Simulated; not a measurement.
# Te2Pt (P-3m1): phonon-mediated transition temperature, part 2 of 2

Wanted: λ, ω_log and Tc of Te2Pt (P-3m1). The cell shown first is a relaxed one, from steps not shown here.

DFT PBE, scalar-relativistic, plane waves, PAW; PAW set soft_1.

So far, coupling constant λ: step 2 (electron–phonon run: q 3×3×2, k 6×6×4, scattering 12×12×8) 0.349. Also highest frequency, solved or plainly interpolated (cm⁻¹): step 2 165.

### 3. Coupling and resistivity: q 3×3×2, k 9×9×6, scattering 12×12×8

The next rung changes the k mesh of the density and its response.

input.yaml reads:

```yaml
crystal:
  lattice:
    - [4.0915265397, 0.0, 0.0]
    - [-2.0457632698, 3.5433659236, 0.0]
    - [0.0, 0.0, 5.3537283648]
  atoms:
    - { symbol: Te, position: [0.3333333333, 0.6666666667, 0.2542328033] }
    - { symbol: Te, position: [0.6666666667, 0.3333333333, 0.7457671967] }
    - { symbol: Pt, position: [0.0, 0.0, 0.0] }
kpoints:
  mp_grid: { grid: [9, 9, 6] }
hamiltonian:
  xc: pbe
  pseudopotentials: { kind: paw, paw: { folder: soft_1 } }
scf:
  occupations: { method: methfessel_paxton, width: 0.2 }
output:
  eigenvalues: true
phonons:
  method: dfpt
  qmesh: [3, 3, 2]
  temperatures: { t_max: 1000, t_step: 50 }
  qpath:
    path:
      - [[0.0, 0.0, 0.0], [0.5, 0.0, 0.0], [0.33333333, 0.33333333, 0.0], [0.0, 0.0, 0.0], [0.0, 0.0, 0.5], [0.5, 0.0, 0.5], [0.33333333, 0.33333333, 0.5], [0.0, 0.0, 0.5]]
      - [[0.5, 0.0, 0.5], [0.5, 0.0, 0.0]]
      - [[0.33333333, 0.33333333, 0.5], [0.33333333, 0.33333333, 0.0]]
    npoints: 10
  electrical_resistivity:
    mesh: [12, 12, 8]
    temperatures: [20.0, 50.0, 77.0, 100.0, 150.0, 200.0, 300.0, 400.0, 600.0, 800.0]
  superconductivity: { mesh: [12, 12, 8] }
```

The mesh is denser.

Command:

```console
dft run input.yaml --threads 4 --pin off --max-ram 12288MiB --backend cpu --events-out ev --progress --plain --runs-dir out
```

Numbers of over 12 decimals in the logs are rounded to 6 here.

What it wrote:

```text
[...]
Crystal: 3 atoms, lattice volume = 77.617 Å³
Basis set: ecut = 420 eV, 1553 PW (Γ), exchange–correlation on 60×60×72 points (8 copies of the dense FFT grid, shifted against one another)
Bands: 30, of which v1, the nominal top of the filled ones, is band 25 counted from 1 (24 counted from 0)
Symmetry: 12 space group operations
k-points: 62 of 486
[...]
SCF iter   1: F=—  HF=-26486.959594 eV  |F-HF|=—  |Δ(HF+E_count)|=         —  Δρ=7.63e-2  dr2=6.14e0  ethr=3.10e-3  ⟨swp⟩=7.2  Hψ=8385  notcnv=0
[...]
SCF iter  11: F=-26485.986133 eV  HF=-26485.986133 eV  |F-HF|=0.00e0  |Δ(HF+E_count)|=  1.09e-11  S|Δr|=    0.00e0  Δρ=3.46e-8  dr2=9.64e-13  ethr=1.00e-12  ⟨swp⟩=8.2  Hψ=10209  notcnv=0
SCF 1 converged in 11 iterations: F = -26485.986133 eV  dr2 = 9.64e-13
[...]
SCF iter   7: F=-26485.986133 eV  HF=-26485.986133 eV  |F-HF|=3.64e-12  |Δ(HF+E_count)|=  3.64e-11  S|Δr|=    0.00e0  Δρ=1.33e-7  dr2=5.84e-12  ethr=1.00e-12  ⟨swp⟩=3.5  Hψ=6428  notcnv=0
SCF 2 converged in 7 iterations: F = -26485.986133 eV  dr2 = 5.84e-12
[...]
NSCF: frozen V_eff on 62 k-points
[...]
SCF iter   1: F=—  HF=-26486.959594 eV  |F-HF|=—  |Δ(HF+E_count)|=         —  Δρ=7.63e-2  dr2=6.14e0  ethr=3.10e-3  ⟨swp⟩=7.2  Hψ=8385  notcnv=0
[...]
SCF iter  11: F=-26485.986133 eV  HF=-26485.986133 eV  |F-HF|=3.64e-12  |Δ(HF+E_count)|=  1.09e-11  S|Δr|=    0.00e0  Δρ=3.47e-8  dr2=9.37e-13  ethr=1.00e-12  ⟨swp⟩=2.4  Hψ=4736  notcnv=0
SCF 3 converged in 11 iterations: F = -26485.986133 eV  dr2 = 9.37e-13
[...]
SCF converged after 11 iterations
[...]
Free energy (F): -26485.986133 eV
[...]
Internal energy: -26485.985203 eV  (E = F + TS)
E sigma→0 (E₀):  -26485.985900 eV
Entropy (-TS):   -0.000930 eV (-0.310 meV/atom)
Fermi energy:    12.708416 eV
[...]
--- Band table (eV; the first three rows and the last of 62) ---
  k-point 0: bands = [... 21 lower, 10.1574, 12.2207, 12.2207, 13.7612, 13.7612, 14.0195, 15.5976, 16.6462, ... 1 higher]
  k-point 1: bands = [... 21 lower, 10.1856, 12.0416, 12.0416, 13.3101, 14.0263, 14.0263, 15.8125, 17.1611, ... 1 higher]
  k-point 2: bands = [... 21 lower, 10.2950, 11.7623, 11.7623, 12.0491, 14.5224, 14.5224, 16.3936, 17.8982, ... 1 higher]
  k-point 61: bands = [... 21 lower, 8.9226, 9.3837, 10.1718, 10.1718, 14.9329, 14.9329, 18.2216, 19.2434, ... 1 higher]
[...]
ASR residual: 6.407e-5 → 0.000e0 eV/Å²; symmetrization residual: 1.119e-6 eV/Å²
  ASR residual per site (eV/Å²): 1.85e-5 1.85e-5 6.41e-5
  Γ frequencies (cm⁻¹): 0.00 0.00 0.00 103.56 103.56 145.65 156.75 161.35 161.35
--- Phonons (arbitrary-q DFPT): 6 irreducible q on the 3×3×2 mesh ---
[...]
interpolated dispersion: 93 rows × 9 modes
[...]
--- Electrical resistivity: potentials and phonons of a 3×3×2 supercell ---
[...]
at the Fermi level of each mesh (of a tensor a third of its trace):
[...]
12×12×8                     0.6303              4.2317    0.3421    0.3614          11.024
          6×6×4                     0.4550              4.0348    0.2576    0.2760          10.722
  resistivity on the deck's mesh, µΩ·cm:
[...]
20.00     1.5013e-1              no     1.4841e-1     1.4841e-1     1.5358e-1       2.2513e-1         1.5803e-1
     50.00      1.9116e0              no      1.8798e0      1.8798e0      1.9752e0        2.2123e0          1.8913e0
     77.00      4.3541e0              no      4.2545e0      4.2545e0      4.5533e0        4.6619e0          4.2581e0
    100.00      6.4613e0              no      6.2974e0      6.2974e0      6.7891e0        6.7542e0          6.2987e0
    150.00      1.0796e1              no      1.0501e1      1.0501e1      1.1388e1        1.1138e1          1.0503e1
    200.00      1.4893e1              no      1.4473e1      1.4473e1      1.5733e1        1.5368e1          1.4481e1
    300.00      2.2732e1              no      2.2059e1      2.2059e1      2.4078e1        2.3626e1          2.2102e1
    400.00      3.0295e1              no      2.9340e1      2.9340e1      3.2206e1        3.1775e1          2.9466e1
    600.00      4.4770e1              no      4.3118e1      4.3118e1      4.8073e1        4.7886e1          4.3586e1
    800.00      5.8300e1              no      5.5761e1      5.5761e1      6.3380e1        6.3679e1          5.6819e1
[...]
vibrations of 18 cells: unjudged by the run; compare a larger repeat
[...]
--- Superconductivity: potentials and phonons of a 3×3×2 supercell ---
           mesh         λ    ħω_log (meV)  μ* declared at (meV)
        12×12×8    0.3421          11.024               13.002
          6×6×4    0.2576          10.722               12.936
  λ by the species' shares of the modes' patterns: Te 0.2378, Pt 0.1043
[...]
0.08      0.359         0.364         0.325         0.325         0.363         0.364          0.364
      0.10      0.192         0.194         0.168         0.168         0.197         0.197          0.197
      0.12      0.088         0.089    none_found    none_found    none_found    none_found     none_found
      0.13      0.055         0.056    none_found    none_found    none_found    none_found     none_found
      0.14      0.032         0.033    none_found    none_found    none_found    none_found     none_found
      0.16      0.009         0.009    none_found    none_found    none_found    none_found     none_found
      0.20      0.000         0.000    none_found    none_found    none_found    none_found     none_found
  none_found: no transition down to 0.1 K
[...]
vibrations of 18 cells: unjudged by the run; compare a larger repeat
[...]
```

Elapsed: 14 min, on 4 threads of Arm Neoverse V2, shared host; peak memory 5 GiB; 55 min of CPU time.

This step gave:

```
zero point energy                                 : 0.06423 eV/cell
highest frequency, solved or plainly interpolated : 166.7 cm⁻¹
Debye temperature (second moment)                 : 226 K
resistivity at 300 K                              : 22.73 μΩ cm, mean of the axes
coupling constant λ                               : 0.3421
density of states at the Fermi level              : 0.6303 states/eV a spin and cell
log mean phonon energy ħω_log                     : 11.02 meV
transport coupling constant λ_tr                  : 0.3648, 0.3648, 0.3546 (xx, yy, zz)
Drude plasma energy                               : 4.3, 4.3, 4.091 eV (xx, yy, zz)
resistivity times mean free path                  : 18.92, 18.92, 20.39 × 10⁻¹⁶ Ω m² (xx, yy, zz)
second-moment phonon energy ħω₂                   : 13.00 meV
```

An empty cell: under 1 mK by a formula, or no transition down to the floor of the Eliashberg search. Transition temperatures:

```
  μ*  McMillan Tc (K)  Allen–Dynes Tc (K)  isotropic Fermi-surface Tc (K)  isotropic full bandwidth Tc (K)  anisotropic Fermi-surface Tc (K)  anisotropic full bandwidth Tc (K)  anisotropic narrow window Tc (K)
0.08            0.359               0.364                           0.325                            0.325                             0.363                              0.364                             0.364
 0.1            0.192               0.194                           0.168                            0.168                             0.197                              0.197                             0.197
0.12           0.0881              0.0891                               -                                -                                 -                                  -                                 -
0.13           0.0553              0.0559                               -                                -                                 -                                  -                                 -
0.14           0.0325              0.0328                               -                                -                                 -                                  -                                 -
0.16          0.00864             0.00872                               -                                -                                 -                                  -                                 -
 0.2                -                   -                               -                                -                                 -                                  -                                 -
```

The Eliashberg function α²F has structure finer than the step of the table below, so its rows give means over 1 meV, whole bins alone (the curve runs from 0.08 to 20.4 meV). Peaks (meV: height): α²F 11.9: 0.242, 13.4: 0.426, 15.0: 0.217, 17.6: 0.370, 18.5: 0.426, 19.8: 0.295; α²F tr 11.9: 0.281, 13.4: 0.410, 15.0: 0.213, 17.6: 0.411, 18.5: 0.486, 19.8: 0.348.

The Eliashberg function α²F by phonon energy; means over each step:

```
phonon energy (meV)      α²F   α²F tr
                  1   2.5e-4   2.5e-4
                  2  0.00270  0.00272
                  3  0.00762  0.00810
                  4   0.0220   0.0255
                  5   0.0359   0.0427
                  6   0.0424   0.0469
                  7   0.0558   0.0595
                  8   0.0881   0.0906
                  9   0.0929   0.0956
                 10   0.0737   0.0692
                 11   0.0940   0.0890
                 12    0.177    0.199
                 13    0.269    0.250
                 14    0.261    0.269
                 15    0.153    0.154
                 16  0.00513  0.00488
                 17   0.0787   0.0865
                 18    0.215    0.240
                 19    0.242    0.269
```

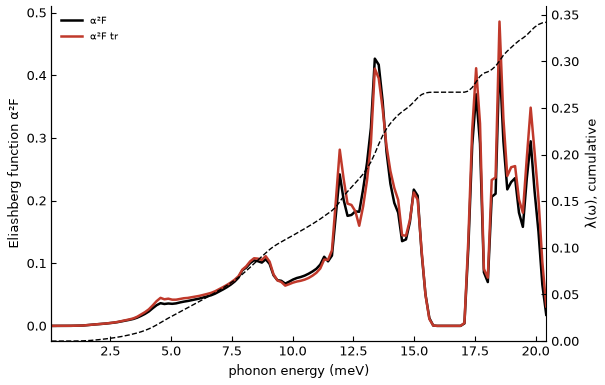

Eliashberg function α²F, plotted against phonon energy. The dashed line is the running λ.

The Eliashberg function α²F has structure finer than the step of the table below, so its rows give means over 1 meV, whole bins alone (the curve runs from 0.08 to 20.4 meV). Peaks (meV: height): α²F 11.9: 0.242, 13.4: 0.426, 15.0: 0.217, 17.6: 0.370, 18.5: 0.426, 19.8: 0.295; Te 11.9: 0.204, 13.4: 0.377, 15.0: 0.197, 17.6: 0.320, 18.5: 0.222, 19.8: 0.147; Pt 8.9: 0.0504, 13.5: 0.0501, 17.6: 0.0497, 18.5: 0.204, 19.8: 0.147.

The Eliashberg function α²F by phonon energy; means over each step:

```
phonon energy (meV)      α²F       Te       Pt
                  1   2.5e-4   1.5e-4   9.6e-5
                  2  0.00270  0.00150  0.00116
                  3  0.00762  0.00435  0.00327
                  4   0.0220   0.0125  0.00946
                  5   0.0359   0.0205   0.0154
                  6   0.0424   0.0241   0.0183
                  7   0.0558   0.0313   0.0245
                  8   0.0881   0.0480   0.0402
                  9   0.0929   0.0495   0.0435
                 10   0.0737   0.0423   0.0314
                 11   0.0940   0.0611   0.0330
                 12    0.177    0.148   0.0297
                 13    0.269    0.240   0.0289
                 14    0.261    0.225   0.0359
                 15    0.153    0.135   0.0179
                 16  0.00513  0.00467   4.8e-4
                 17   0.0787   0.0657   0.0130
                 18    0.215    0.155   0.0593
                 19    0.242    0.133    0.109
```

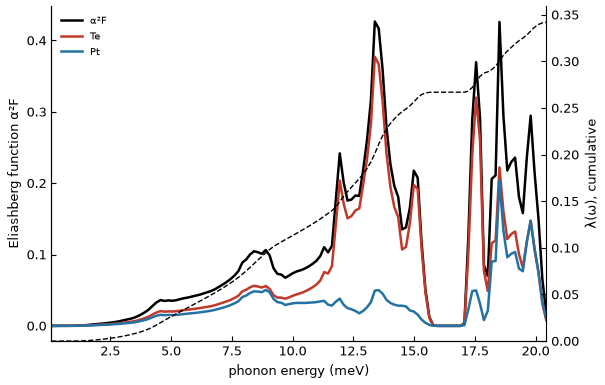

Eliashberg function α²F, plotted against phonon energy. The dashed line is the running λ.

Anisotropic full-bandwidth solution, weighted at the Fermi level. Gaps:

```
mu*   T (K)  mean gap (meV)  5 % (meV)  95 % (meV)  mean Z
0.1  0.0493          0.0287     0.0208      0.0373    1.34
0.1  0.0986          0.0273     0.0198      0.0355    1.34
0.1   0.148           0.022     0.0159      0.0285    1.34
0.1   0.177          0.0148     0.0108      0.0193    1.34
```

Table of share of the Fermi-level states by lambda of a state:

```
lambda of a state  share of the Fermi-level states
            0.243                           1.0e-4
            0.255                            0.038
            0.266                           0.0434
            0.278                           0.0471
            0.289                           0.0389
            0.301                            0.037
            0.312                           0.0042
            0.323                            0.155
            0.335                            0.132
            0.346                           0.0561
            0.358                            0.111
            0.369                            0.169
            0.380                           0.0254
            0.392                           0.0402
            0.403                            0.013
            0.415                           0.0058
            0.426                           0.0819
            0.438                           5.0e-4
            0.449                           4.0e-4
            0.460                                0
            0.472                           0.0011
            0.483                                0
            0.495                                0
            0.506                                0
```

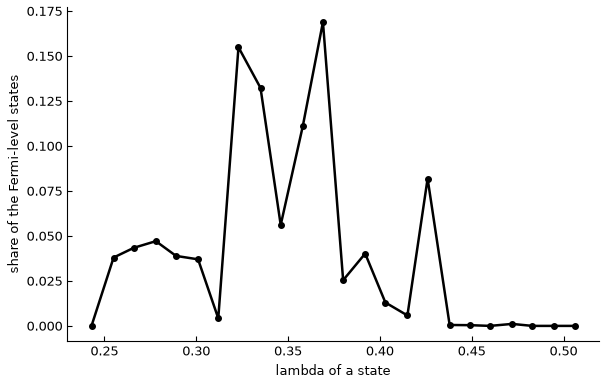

Share of the Fermi-level states against lambda of a state.

Against step 2 (now k-mesh 9×9×6), the coupling constant λ goes from 0.349 to 0.342, the free energy moves by -0.4 meV an atom and the resistivity at 300 K goes from 23.0 μΩ cm, mean of the axes to 22.7 μΩ cm, mean of the axes.

### 4. Summary of results

| Item | Value |
| --- | --- |
| meshes | q 3×3×2, k 9×9×6, scattering 12×12×8 |
| coupling constant λ | 0.342 |
| log mean phonon energy ħω_log | 11.0 meV |
| Allen–Dynes Tc at μ* = 0.1 | 0.194 K |
| Allen–Dynes Tc at μ* = 0.13 | 0.0559 K |
| anisotropic Eliashberg Tc at μ* = 0.1 | 0.197 K |

In words: In the last run (PBE, q 3×3×2, k 9×9×6, scattering 12×12×8), with λ = 0.34 and ħω_log = 11.0 meV, Tc at μ* = 0.13 is 0.055 K by McMillan's formula and 0.056 K by Allen and Dynes's. Raising μ* from 0.10 to 0.16 lowers the Allen–Dynes value from 0.19 to 0.0087 K. By the run's own test λ is not converged in the fine mesh: it moves by 25 % between the two finest. The run's transport test calls it not converged in the mesh; ρ(300 K) moves by 45 % in the component that moves most. Over the runs, λ takes the values 0.349 and 0.342, in the order shown. No spin–orbit coupling, which matters for Pt. μ* is a typed number, phonons are harmonic, and spin fluctuations are left out; at μ* = 0.13 McMillan's formula turns 1 % in λ into about 11 % in Tc.

[Logs are printed without paths, hosts, clocks, repeated set-up lines and the standing remarks that a program may print on its own settings, such as how far it seeks lower states.]

[Hosts, paths, dates, database ids (printed as entryN), source tags and the programs' standing remarks are cut or masked in the printed files.]
